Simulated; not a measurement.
# Al2H2 (triplet): one geometry, many settings at distance Al1–H3 = 2.881 Å

Aim: run Al2H2 (triplet) at one geometry under a spread of methods and options, and see what each costs and gives.

Method: the settings change from run to run; program: unnamed code, Gaussian basis.

20 further runs of the same task are left out: 16 that didn't finish, 4 set aside as unsound or not needed.

### 1 The geometry

The geometry derives from a PBE0/def2-TZVP stationary point (not a proven minimum). One bond is set to the value named and the two fragments are kept rigid.

4 atoms, charge 0, spin multiplicity 3.

Atoms are counted from 1 here; the program's logs count them from 0.

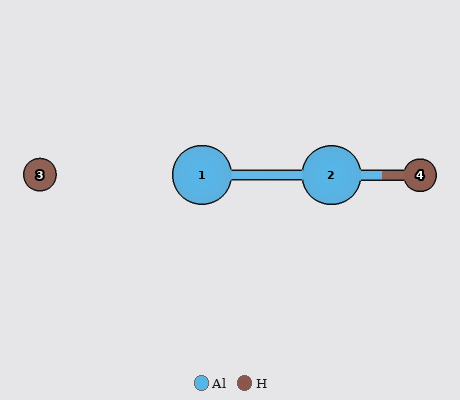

The structure; aluminium blue, hydrogen brown; atoms are numbered from 1 in the order of the file.

### 2 MRCISD+Q(relaxed)(6,7)/6-31G

File in.yaml:

```yaml
crystal:
  periodic: [false, false, false]
  atoms:
    - {symbol: Al, position_ang: [0.000000, 0.000000, 0.823392]}
    - {symbol: Al, position_ang: [0.000000, 0.000000, -1.476620]}
    - {symbol: H, position_ang: [0.000000, 0.000000, 3.704392]}
    - {symbol: H, position_ang: [0.000000, 0.000000, -3.051163]}
basis:
  gaussian: {orbitals: 6-31G}
magnetization: {spin_polarized: false, initial_magnetization: 2}
correlation: {method: fic_mrcisd_q_relaxed, electrons: valence, active_space: {window: {electrons: 6, orbitals: 7}}}
scf: {lower_state_search: off}
```

On the command line:

```
$ dft run in.yaml --threads 1 --pin off --events-out ev --progress --plain --max-ram 2393MiB
```

Standard output, cut to the lines that bear on the results:

```text
Functional definition: HF
  name "HF"
  cite "Fock, Z. Phys. 61, 126 (1930) doi:10.1007/BF01340294"
  parent pbe
[...]
340 factors; integrals over basis functions are off by at most 1.3e-4 eV
[...]
mean field -13191.06522163 eV, -484.7627056696 hartree, gradient 5.1e-6 eV, S^2 2.000000; 0 other end points of the search recorded, 0 dependent functions left out
reference -13191.06522163 eV, -484.7627056696 hartree; 15, 13 occupied and 15, 17 virtual orbitals, 340 factors
state -13192.46748569 eV, -484.8142379234 hartree
contracted CI cycle   1: correlation -0.00000000 eV, -0.0000000000 hartree, residual 6.31e0 eV
contracted CI cycle   2: correlation -1.25504295 eV, -0.0461219776 hartree, residual 1.52e0 eV
contracted CI cycle   3: correlation -1.34161474 eV, -0.0493034324 hartree, residual 6.30e-1 eV
contracted CI cycle   4: correlation -1.35449739 eV, -0.0497768609 hartree, residual 2.82e-1 eV
contracted CI cycle   5: correlation -1.35773766 eV, -0.0498959385 hartree, residual 1.32e-1 eV
contracted CI cycle   6: correlation -1.35844555 eV, -0.0499219532 hartree, residual 6.73e-2 eV
contracted CI cycle   7: correlation -1.35863206 eV, -0.0499288072 hartree, residual 3.37e-2 eV
contracted CI cycle   8: correlation -1.35867819 eV, -0.0499305025 hartree, residual 1.76e-2 eV
contracted CI cycle   9: correlation -1.35869021 eV, -0.0499309444 hartree, residual 8.43e-3 eV
contracted CI cycle  10: correlation -1.35869289 eV, -0.0499310426 hartree, residual 3.90e-3 eV
contracted CI cycle  11: correlation -1.35869351 eV, -0.0499310654 hartree, residual 1.84e-3 eV
contracted CI cycle  12: correlation -1.35869368 eV, -0.0499310719 hartree, residual 1.12e-3 eV
state -13192.46748569 eV, -484.8142379234 hartree; corrected -13193.91293887 eV, -484.8673573479 hartree
Total energy: -13193.91293887 eV, -484.8673573479 hartree
Checks for a lower state left out: stability, starts, cluster_reference, orbital_swaps, neighbouring_geometries, increment
```

It took 7 s on 1 thread of AMD EPYC 7R43, shared host.

From the report: 1,225 determinants; active occupations 1.97, 1.52, 0.99, 0.99, 0.48, 0.03, 0.02.

### 3 HF/cc-pVDZ

in.yaml: that of step 2 with these lines changed.

```diff
@@ -8,5 +8,7 @@
 basis:
-  gaussian: {orbitals: 6-31G}
+  gaussian: {orbitals: cc-pVDZ}
 magnetization: {spin_polarized: false, initial_magnetization: 2}
-correlation: {method: fic_mrcisd_q_relaxed, electrons: valence, active_space: {window: {electrons: 6, orbitals: 7}}}
-scf: {lower_state_search: off}
+hamiltonian: {xc: hf}
+accuracy: high
+scf: {lower_state_search: full}
+output: {forces: true, orbitals: {seedname: orbitals}}
```

The command is unchanged.

Standard output, cut to the lines that bear on the results:

```text
Functional definition: HF
  name "HF"
  cite "Fock, Z. Phys. 61, 126 (1930) doi:10.1007/BF01340294"
  parent pbe
[...]
892 factors; integrals over basis functions are off by at most 3.5e-9 eV
[...]
mean field -13192.53282533 eV, -484.8166391110 hartree, gradient 2.9e-8 eV, S^2 2.000000; 6 other end points of the search recorded, 0 dependent functions left out
[...]
reference -13192.53282533 eV, -484.8166391110 hartree; 15, 13 occupied and 31, 33 virtual orbitals, 892 factors
Total energy: -13192.53282533 eV, -484.8166391110 hartree
Atom 0 at     0.000000     0.000000     0.823392 Å, force     0.000000     0.000000     3.472258 eV/Å
Atom 1 at     0.000000     0.000000    -1.476620 Å, force    -0.000000    -0.000000    -3.235244 eV/Å
Atom 2 at     0.000000     0.000000     3.704392 Å, force    -0.000000     0.000000     0.194256 eV/Å
Atom 3 at     0.000000     0.000000    -3.051163 Å, force    -0.000000    -0.000000    -0.431269 eV/Å
Dipole moment:    -0.000000     0.000000    -0.455555 e Å
```

Wall time 5 s (1 thread of AMD EPYC 7R43, shared host).

### 4 MP2 on UHF/cc-pVDZ

File in.yaml:

```yaml
crystal:
  periodic: [false, false, false]
  atoms:
    - {symbol: Al, position_ang: [0.000000, 0.000000, 0.823392]}
    - {symbol: Al, position_ang: [0.000000, 0.000000, -1.476620]}
    - {symbol: H, position_ang: [0.000000, 0.000000, 3.704392]}
    - {symbol: H, position_ang: [0.000000, 0.000000, -3.051163]}
basis:
  gaussian: {orbitals: cc-pVDZ}
magnetization: {spin_polarized: true, initial_magnetization: 2}
correlation: {method: mp2, electrons: outside_noble_gas}
scf: {lower_state_search: off}
output: {forces: true}
```

Launched as before.

Standard output, cut to the lines that bear on the results:

```text
Functional definition: HF
  name "HF"
  cite "Fock, Z. Phys. 61, 126 (1930) doi:10.1007/BF01340294"
  parent pbe
[...]
448 factors; integrals over basis functions are off by at most 1.0e-3 eV
[...]
mean field -13192.95897939 eV, -484.8322999840 hartree, gradient 8.9e-6 eV, S^2 2.716140; 1 other end points of the search recorded, 0 dependent functions left out
10 core orbitals not correlated: weight in the atoms' cores, before any rotation towards them, 1.000 or more for the frozen orbitals, at most 0.000 for the correlated occupied ones
reference -13192.95897939 eV, -484.8322999840 hartree; 5, 3 occupied and 31, 33 virtual orbitals, 448 factors
second order -2.25128207 eV of doubles, -0.00000000 eV of singles
[...]
WARN: the results are in doubt because the forces break the atoms' symmetry
Total energy: -13195.21026146 eV, -484.9150330739 hartree
Atom 0 at     0.000000     0.000000     0.823392 Å, force    -0.000000     0.428679     2.912073 eV/Å
Atom 1 at     0.000000     0.000000    -1.476620 Å, force     0.000000    -0.589649    -2.371078 eV/Å
Atom 2 at     0.000000     0.000000     3.704392 Å, force    -0.000000    -0.108432    -0.190657 eV/Å
Atom 3 at     0.000000     0.000000    -3.051163 Å, force    -0.000000     0.269401    -0.350338 eV/Å
Dipole moment:    -0.000000    -0.017624    -0.318976 e Å
In doubt: the forces break the atoms' symmetry
Checks for a lower state left out: starts, cluster_reference, orbital_swaps, neighbouring_geometries, increment
```

Run time: 1.9 s. Hardware: 1 thread of AMD EPYC 7R43, shared host.

From the report: ⟨S²⟩ of the determinant 2.716 (pure triplet: 2.00). The determinant is far from a pure spin state, so its energy mixes those of several spin states (harmless only where they are near-degenerate, as at dissociation). The program marks this result as in doubt; its last lines say why.

### 5 CCSD(T) on ROHF/def2-SVP

File in.yaml:

```yaml
crystal:
  periodic: [false, false, false]
  atoms:
    - {symbol: Al, position_ang: [0.000000, 0.000000, 0.823392]}
    - {symbol: Al, position_ang: [0.000000, 0.000000, -1.476620]}
    - {symbol: H, position_ang: [0.000000, 0.000000, 3.704392]}
    - {symbol: H, position_ang: [0.000000, 0.000000, -3.051163]}
basis:
  gaussian: {orbitals: def2-SVP}
magnetization: {spin_polarized: false, initial_magnetization: 2}
correlation: {method: ccsd_t, electrons: outside_noble_gas}
```

The command is unchanged.

Standard output, cut to the lines that bear on the results:

```text
Functional definition: HF
  name "HF"
  cite "Fock, Z. Phys. 61, 126 (1930) doi:10.1007/BF01340294"
  parent pbe
[...]
420 factors; integrals over basis functions are off by at most 1.1e-3 eV
[...]
mean field -13188.10063486 eV, -484.6537591155 hartree, gradient 1.2e-6 eV, S^2 2.000000; 14 other end points of the search recorded, 0 dependent functions left out
[...]
determinant -13188.10063486 eV, -484.6537591155 hartree, with singles and doubles -13191.64971363 eV, -484.7841853544 hartree
determinant -13187.34662222 eV, -484.6260496619 hartree, with singles and doubles -13191.81540352 eV, -484.7902743458 hartree
determinant -13186.91844619 eV, -484.6103144829 hartree, with singles and doubles -13190.31650703 eV, -484.7351909158 hartree
determinant -13185.46763931 eV, -484.5569983136 hartree, with singles and doubles -13189.06144808 eV, -484.6890683499 hartree
[...]
determinant -13187.34662222 eV, -484.6260496619 hartree, with singles and doubles -13191.84006204 eV, -484.7911805297 hartree
[...]
determinant -13186.98545398 eV, -484.6127769741 hartree, with singles and doubles -13191.81466351 eV, -484.7902471510 hartree
determinant -13186.98545398 eV, -484.6127769741 hartree, with singles and doubles -13191.83719965 eV, -484.7910753386 hartree
unrestricted determinant -13188.85816593 eV, -484.6815978687 hartree, S^2 2.8761
10 core orbitals not correlated: weight in the atoms' cores, before any rotation towards them, 1.000 or more for the frozen orbitals, at most 0.000 for the correlated occupied ones
reference -13187.34662222 eV, -484.6260496620 hartree; 5, 3 occupied and 31, 33 virtual orbitals, 420 factors
second order -3.08436840 eV of doubles, -0.04424026 eV of singles
cycle   1  -4.49343817 eV  change    1.7e-6 eV  update   9.8e-6
perturbative correction -0.25016513 eV, -0.0091933988 hartree
Total energy: -13192.09022551 eV, -484.8003738676 hartree
```

Run time: 18 s. Hardware: 1 thread of AMD EPYC 7R43, shared host.

From the report: correlation -4.7436 eV; T1 0.094; largest double amplitude 0.32.

### 6 NEVPT2(2,7)/6-31G

in.yaml: that of step 5 with these lines changed.

```diff
@@ -8,4 +8,4 @@
 basis:
-  gaussian: {orbitals: def2-SVP}
+  gaussian: {orbitals: 6-31G}
 magnetization: {spin_polarized: false, initial_magnetization: 2}
-correlation: {method: ccsd_t, electrons: outside_noble_gas}
+correlation: {method: sc_nevpt2, electrons: outside_noble_gas, active_space: {window: {electrons: 2, orbitals: 7}, states: [{multiplicity: 3, weights: [1, 1, 1]}], root: 1}}
```

Launched as before.

Standard output, cut to the lines that bear on the results:

```text
Functional definition: HF
  name "HF"
  cite "Fock, Z. Phys. 61, 126 (1930) doi:10.1007/BF01340294"
  parent pbe
[...]
589 factors; integrals over basis functions are off by at most 8.1e-8 eV
[...]
mean field -13191.06531443 eV, -484.7627090799 hartree, gradient 5.2e-6 eV, S^2 2.000000; 9 other end points of the search recorded, 0 dependent functions left out
reference -13191.06531443 eV, -484.7627090799 hartree; 15, 13 occupied and 15, 17 virtual orbitals, 589 factors
state -13190.14496901 eV, -484.7288870098 hartree
state -13190.14329381 eV, -484.7288254473 hartree
state -13190.03914540 eV, -484.7249980637 hartree
state -13190.14496901 eV, -484.7288870098 hartree; corrected -13191.99805822 eV, -484.7969867821 hartree
state -13190.14329381 eV, -484.7288254473 hartree; corrected -13191.99414868 eV, -484.7968431093 hartree
state -13190.03914540 eV, -484.7249980637 hartree; corrected -13192.07622636 eV, -484.7998594084 hartree
state -13191.05338394 eV, -484.7622706428 hartree
state -13191.05325390 eV, -484.7622658636 hartree
state -13187.84455197 eV, -484.6443482428 hartree
state -13191.05338394 eV, -484.7622706428 hartree; corrected -13192.51436571 eV, -484.8159607325 hartree
state -13191.05325390 eV, -484.7622658636 hartree; corrected -13192.50689638 eV, -484.8156862396 hartree
state -13187.84455197 eV, -484.6443482428 hartree; corrected -13189.39464887 eV, -484.7013132532 hartree
state -13190.14496901 eV, -484.7288870098 hartree; corrected -13191.99805822 eV, -484.7969867821 hartree
state -13190.14329381 eV, -484.7288254473 hartree; corrected -13191.99414868 eV, -484.7968431093 hartree
state -13190.03914540 eV, -484.7249980637 hartree; corrected -13192.07622636 eV, -484.7998594084 hartree
Total energy: -13191.99414868 eV, -484.7968431093 hartree
```

Run time: 16 s. Hardware: 1 thread of AMD EPYC 7R43, shared host.

From the report: 20 determinants; active occupations (of the averaged states) 0.66, 0.65, 0.65, 0.02, 0.02, 0.00, 0.00.

### 7 BCCD(T) on ROHF/6-31G*

File in.yaml:

```yaml
crystal:
  periodic: [false, false, false]
  atoms:
    - {symbol: Al, position_ang: [0.000000, 0.000000, 0.823392]}
    - {symbol: Al, position_ang: [0.000000, 0.000000, -1.476620]}
    - {symbol: H, position_ang: [0.000000, 0.000000, 3.704392]}
    - {symbol: H, position_ang: [0.000000, 0.000000, -3.051163]}
basis:
  gaussian: {orbitals: "6-31G*"}
magnetization: {spin_polarized: false, initial_magnetization: 2}
correlation: {method: bccd_t, electrons: all, diis_vectors: 12}
accuracy: high
```

Same command.

Standard output, cut to the lines that bear on the results:

```text
Functional definition: HF
  name "HF"
  cite "Fock, Z. Phys. 61, 126 (1930) doi:10.1007/BF01340294"
  parent pbe
[...]
740 factors; integrals over basis functions are off by at most 3.9e-9 eV
[...]
mean field -13191.64658121 eV, -484.7840702401 hartree, gradient 2.0e-8 eV, S^2 2.000000; 11 other end points of the search recorded, 0 dependent functions left out
[...]
determinant -13191.64658121 eV, -484.7840702401 hartree, with singles and doubles -13195.42316431 eV, -484.9228571093 hartree
determinant -13190.81083495 eV, -484.7533571316 hartree, with singles and doubles -13195.54001599 eV, -484.9271513293 hartree
determinant -13190.42792662 eV, -484.7392855102 hartree, with singles and doubles -13194.09196119 eV, -484.8739362972 hartree
determinant -13188.95701246 eV, -484.6852304117 hartree, with singles and doubles -13192.83179934 eV, -484.8276262033 hartree
[...]
determinant -13191.64658121 eV, -484.7840702401 hartree, with singles and doubles -13195.42433081 eV, -484.9228999774 hartree
determinant -13190.81083495 eV, -484.7533571316 hartree, with singles and doubles -13195.56674812 eV, -484.9281337169 hartree
determinant -13190.44478870 eV, -484.7399051801 hartree, with singles and doubles -13195.53916733 eV, -484.9271201415 hartree
determinant -13190.44478870 eV, -484.7399051801 hartree, with singles and doubles -13195.56282240 eV, -484.9279894494 hartree
unrestricted determinant -13192.36945932 eV, -484.8106355208 hartree, S^2 2.8807
reference -13190.81083495 eV, -484.7533571317 hartree; 15, 13 occupied and 27, 29 virtual orbitals, 740 factors
second order -3.28656994 eV of doubles, -0.04458328 eV of singles
cycle   1  -4.82778409 eV  change   -7.2e-2 eV  update   6.4e-2
[...]
cycle  31  -4.82258969 eV  change    2.2e-9 eV  update   3.4e-9
perturbative correction -0.17486951 eV, -0.0064263361 hartree
Total energy: -13195.80829415 eV, -484.9370103700 hartree
```

It took 55 s on 1 thread of AMD EPYC 7R43, shared host; peak memory 0.26 GiB.

From the report: correlation -4.9975 eV; largest double amplitude 0.15.

### 8 All runs side by side

 † marks a result that the program doubts.

```tsv
level	correlated	functions	energy (eV)	time
MRCISD+Q(relaxed)(6,7)/6-31G	valence	30	-13193.9129	7 s
HF/cc-pVDZ		46	-13192.5328	5 s
MP2 on UHF/cc-pVDZ †	outside noble gas	46	-13195.2103	1.9 s
CCSD(T) on ROHF/def2-SVP	outside noble gas	46	-13192.0902	18 s
NEVPT2(2,7)/6-31G (excited root 1 of an average)	outside noble gas	30	-13191.9941	16 s
BCCD(T) on ROHF/6-31G*	all	42	-13195.8083	55 s
```

### 9 What came out

| quantity | value |
| --- | --- |
| runs | 6 |
| quickest | MP2 on UHF/cc-pVDZ †, 1.9 s |
| slowest | BCCD(T) on ROHF/6-31G*, 55 s |

**Reading.** Total energies in different bases, with other cores or another treatment of relativity can't be set against each other. BCCD(T) on ROHF/6-31G* took 29 times as long as MP2 on UHF/cc-pVDZ †; the jobs differ in more than the method.
